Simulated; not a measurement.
## C2H4FO (charge −1): single-point calculation

C2H4FO, charge −1, computed with RKS PBE0-D4/def2-TZVPPD.

The geometry: rigid move from PBE0-D4/def2-TZVPD.

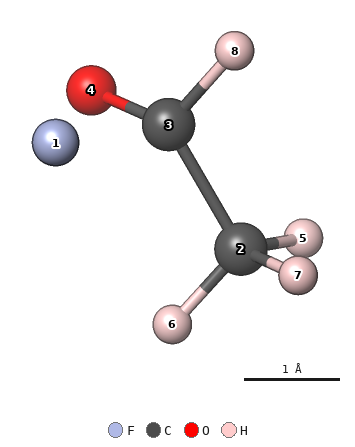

**Figure 1.** The structure (ball-and-stick view, seen at a tilt; atoms are numbered from 1 in the order of the input). Bond lengths as drawn: C–C 1.53 Å, C–H 1.09 to 1.12 Å and C–O 1.26 Å.

### Input
```yaml
crystal:
  periodic: [false, false, false]
  atoms:
    - {symbol: F, position_ang: [-0.139257, -0.089988, -1.790118]}
    - {symbol: C, position_ang: [0.610116, 0.359003, 1.263268]}
    - {symbol: C, position_ang: [-0.555056, -0.297811, 0.516024]}
    - {symbol: O, position_ang: [-1.711270, 0.140825, 0.734909]}
    - {symbol: H, position_ang: [0.497231, 0.163019, 2.336024]}
    - {symbol: H, position_ang: [0.565775, 1.439300, 1.099794]}
    - {symbol: H, position_ang: [1.580084, -0.022069, 0.927342]}
    - {symbol: H, position_ang: [-0.413489, -1.411930, 0.495110]}
basis:
  gaussian: {orbitals: "def2-TZVPPD.json"}
total_charge: -1
hamiltonian: {xc: pbe0, dispersion: d4}
output: {orbitals: {seedname: orbitals}}
```

Hardware: 4 threads of Intel Xeon, 31 GiB of memory available, shared host.

Launch command:
```bash
dft run in.yaml --threads 4 --pin off --events-out ev --progress --plain --max-ram 9574MiB
```

### The program's output
```
Functional definition: PBE0
  name "PBE0"
  cite "Adamo & Barone, J. Chem. Phys. 110, 6158 (1999) doi:10.1063/1.478522"
  cite "Perdew, Burke & Ernzerhof, Phys. Rev. Lett. 77, 3865 (1996) doi:10.1103/PhysRevLett.77.3865"
  parent pbe
  parameter a = 0.25
  parameter kappa = 0.804
  parameter beta = 0.06672455060314922
  exchange = (1 - a)*pbe_x(kappa = kappa, mu = beta*pi^2/3) + a*exact_x
  correlation = pbe_c(beta = beta)
965 factors; their error is unknown
mean field evaluation 1: about -6896.2614 eV, gradient 3.3e1 eV
mean field evaluation 2: about -6893.9375 eV, gradient 5.1e1 eV
mean field evaluation 4: about -6898.5729 eV, gradient 2.9e0 eV
mean field evaluation 8: about -6898.5878 eV, gradient 2.6e-1 eV
mean field evaluation 16: about -6898.5890 eV, gradient 2.0e-4 eV
mean field -6898.58899516 eV, -253.5184695405 hartree, gradient 4.4e-5 eV, S^2 0.000000; 0 other end points of the search recorded, 0 dependent functions left out
reference -6898.58903270 eV, -253.5184709202 hartree; 17, 17 occupied and 205, 205 virtual orbitals, 965 factors
Total energy: -6898.68516054 eV, -253.5220035532 hartree
```

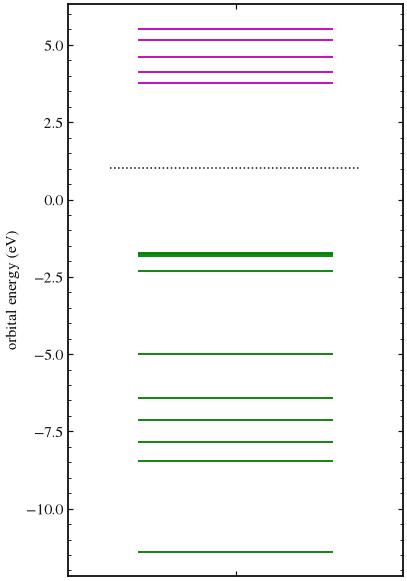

**Figure 2.** Orbital energies near the frontier; the dotted line parts filled from empty levels, and levels within 0.02 eV of each other stand side by side. Highest filled −1.74 eV, lowest empty 3.77 eV, 5.51 eV apart.

### Key numbers

| quantity | value |
| --- | --- |
| outcome | converged |
| total energy | −6898.6852 eV |
| mean-field energy | −6898.5890 eV |
| dispersion energy | −0.0961 eV |
| SCF solution under orbital rotations | stable |
| HOMO | −1.74 eV |
| LUMO | 3.77 eV |
| wall time | 1.2 s (CPU time 4 s) |
| peak memory | 0.46 GiB |
